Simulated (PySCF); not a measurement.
# HI (hydrogen iodide): TPSS/def2-TZVPPD (core potential)

Aim: the vertical electron affinity of HI (hydrogen iodide) at TPSS/def2-TZVPPD (core potential), from 2 runs. The job is set up through a Python script.

Program for the calculation: PySCF 2.14.0.

5 further runs of the same task are left out: 1 that didn't finish, 4 set aside as unsound or not needed. Runs told in other sessions of the task aren't counted.

**What was measured.**

NIST CCCBDB quotes, for the gas: dipole moment 0.45 D.

How close the calculation comes is told below.

## (1) Starting point

HI has 2 atoms, charge 0, and is taken as a singlet. As SMILES, `I`. Geometry: relaxed at PBE0-D4/def2-TZVP.

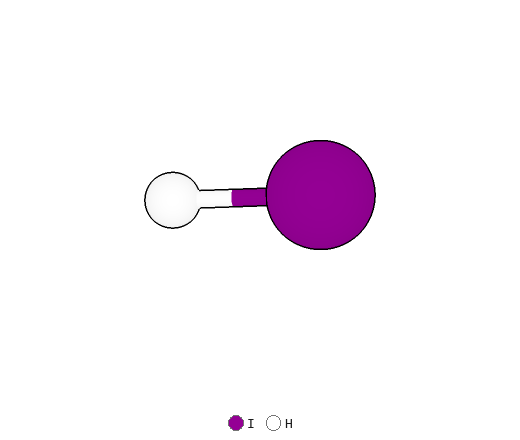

The structure, seen from a chosen angle (iodine purple, hydrogen white).

## (2) The energy at TPSS/def2-TZVPPD (core potential)

Input file job.py:

```python
from pyscf import gto, dft

system = gto.M(
    atom='''
I     -1.292384     0.464495    -0.654223
H      1.292384    -0.464495     0.654223
''',
    max_memory=1860,
    unit='bohr',
    verbose=3,
    basis='def2-tzvppd',
    ecp={'I': 'def2-svp'},
)

myscf = dft.RKS(system)
myscf.xc = 'tpss'
myscf.conv_tol = 1e-10
myscf.grids.level = 5
myscf.kernel()
if not myscf.converged:
    myscf = myscf.newton().run(myscf.mo_coeff, myscf.mo_occ)

e_final = myscf.e_tot
print(f'total energy: {e_final:.8f} hartree')
```

Launch:

```bash
$ OMP_NUM_THREADS=1 python job.py
```

Standard output:

```text
converged SCF energy = -298.197895814806
total energy: -298.19789581 hartree
```

It took 8.7 s on 1 thread of Arm Neoverse V2, shared host; peak memory 0.38 GiB.

## (3) The doublet anion

Input file run.py:

```python
from pyscf import gto, dft

mol = gto.M(
    atom=[
    ('I', (-0.683900, 0.245800, -0.346200)),
    ('H', (0.683900, -0.245800, 0.346200)),
],
    spin=1,
    charge=-1,
    verbose=4,
    ecp={'I': 'def2-svp'},
    max_memory=1860,
    basis='def2-tzvppd',
)

ks = dft.UKS(mol)
ks.xc = 'tpss'
ks.conv_tol = 1e-10
ks.grids.level = 5
ks.kernel()
if not ks.converged:
    ks = ks.newton().run(ks.mo_coeff, ks.mo_occ)

energy = ks.e_tot
print('E = %.10f Eh' % energy)
```

Launch:

```bash
$ OMP_NUM_THREADS=1 python run.py
```

Standard output:

```text
PySCF version 2.14.0

[INPUT] num. atoms = 2
[INPUT] num. electrons = 27
[INPUT] charge = -1
[INPUT] spin (= nelec alpha-beta = 2S) = 1
[INPUT] symmetry False subgroup None
[INPUT] Mole.unit = angstrom
[INPUT] Symbol           X                Y                Z      unit          X                Y                Z       unit  Magmom
[INPUT]  1 I     -0.683900000000   0.245800000000  -0.346200000000 AA   -1.292383696590   0.464494681418  -0.654223184324 Bohr   0.0
[INPUT]  2 H      0.683900000000  -0.245800000000   0.346200000000 AA    1.292383696590  -0.464494681418   0.654223184324 Bohr   0.0

nuclear repulsion = 8.21725116847682
number of shells = 26
number of NR pGTOs = 123
number of NR cGTOs = 76
basis = def2-tzvppd
ecp = {'I': 'def2-svp'}

******** <class 'pyscf.dft.uks.UKS'> ********
method = UKS
initial guess = minao
damping factor = 0
level_shift factor = 0
DIIS = <class 'pyscf.scf.diis.CDIIS'>
diis_start_cycle = 1
diis_space = 8
diis_damp = 0
SCF conv_tol = 1e-10
SCF conv_tol_grad = None
SCF max_cycles = 50
direct_scf = True
direct_scf_tol = 1e-13
number electrons alpha = 14  beta = 13
XC library pyscf.dft.libxc version 7.0.0
    S. Lehtola, C. Steigemann, M. J.T. Oliveira, and M. A.L. Marques.,  SoftwareX 7, 1–5 (2018)
XC functionals = tpss
    J. Tao, J. P. Perdew, V. N. Staroverov, and G. E. Scuseria.,  Phys. Rev. Lett. 91, 146401 (2003)
    J. Tao, J. P. Perdew, V. N. Staroverov, and G. E. Scuseria.,  Phys. Rev. Lett. 91, 146401 (2003)
radial grids:
    Treutler-Ahlrichs [JCP 102, 346 (1995); DOI:10.1063/1.469408] (M4) radial grids

becke partition: Becke, JCP 88, 2547 (1988); DOI:10.1063/1.454033
pruning grids: <function nwchem_prune>
grids dens level: 5
symmetrized grids: False
atomic radii adjust function: <function treutler_atomic_radii_adjust>
small_rho_cutoff = 0
Set gradient conv threshold to 1e-05
tot grids = 70368
init E= -256.112457729443
[... the frontier-level lines of each cycle are left out ...]


cycle= 1 E= -295.954534865496  delta_E= -39.8  |g|= 2.68  |ddm|= 13.8
cycle= 2 E= -292.050882552329  delta_E=  3.9  |g|= 3.48  |ddm|= 8.15
cycle= 3 E= -298.00366973592  delta_E= -5.95  |g|= 0.393  |ddm|= 6.07
cycle= 4 E= -297.943388254276  delta_E= 0.0603  |g|= 0.486  |ddm|= 4.16
cycle= 5 E= -298.168270826956  delta_E= -0.225  |g|= 0.0623  |ddm|= 3.69
cycle= 6 E= -298.163620087597  delta_E= 0.00465  |g|= 0.0963  |ddm|= 2.01
cycle= 7 E= -298.170687356451  delta_E= -0.00707  |g|= 0.0155  |ddm|= 1.51
cycle= 8 E= -298.170889366177  delta_E= -0.000202  |g|= 0.00386  |ddm|= 0.177
cycle= 9 E= -298.170911922326  delta_E= -2.26e-05  |g|= 0.0017  |ddm|= 0.0926
cycle= 10 E= -298.170916191264  delta_E= -4.27e-06  |g|= 0.000676  |ddm|= 0.0371
cycle= 11 E= -298.170916890523  delta_E= -6.99e-07  |g|= 0.000203  |ddm|= 0.0171
cycle= 12 E= -298.170916958028  delta_E= -6.75e-08  |g|= 6.87e-05  |ddm|= 0.00571
cycle= 13 E= -298.170916963457  delta_E= -5.43e-09  |g|= 2.1e-05  |ddm|= 0.0017
cycle= 14 E= -298.170916963727  delta_E= -2.7e-10  |g|= 3.38e-06  |ddm|= 0.000329
cycle= 15 E= -298.170916963729  delta_E= -1.99e-12  |g|= 4e-06  |ddm|= 0.00019
Extra cycle  E= -298.170916963649  delta_E= 7.96e-11  |g|= 1.04e-05  |ddm|= 0.000251
converged SCF energy = -298.170916963649  <S^2> = 0.75252814  2S+1 = 2.0025265
E = -298.1709169636 Eh
```

Run time: 21 s. Hardware: 1 thread of Arm Neoverse V2, shared host; peak memory 0.4 GiB.

## (4) What came out

Level: TPSS/def2-TZVPPD (core potential).

| quantity | value |
| --- | --- |
| singlet HI: total energy | -298.19790 Eh |
| singlet HI: dipole moment | 0.40 D |
| singlet HI: HOMO energy | -6.90 eV |
| singlet HI: LUMO energy | -1.65 eV |
| singlet HI: HOMO–LUMO gap | 5.24 eV |
| doublet anion: total energy | -298.17092 Eh |
| doublet anion: HOMO energy (highest over α and β) | 2.84 eV |
| doublet anion: LUMO energy (lowest over α and β) | 3.22 eV |
| doublet anion: ⟨S²⟩ | 0.753 |
| vertical electron affinity (to the doublet anion) | -0.734 eV |

In words: The anion lies 0.73 eV (16.9 kcal/mol) above the neutral: the electron isn't bound at this level, and such a value depends on the basis. At TPSS/def2-TZVPPD: The measured dipole moment is 0.45 D (NIST CCCBDB); the computed value is 0.05 D (11 %) too low. The HOMO (doublet anion) lies at positive energy, 2.84 eV, from the functional's self-interaction, a short basis or an electron that isn't bound; only total energies against the neutral tell.
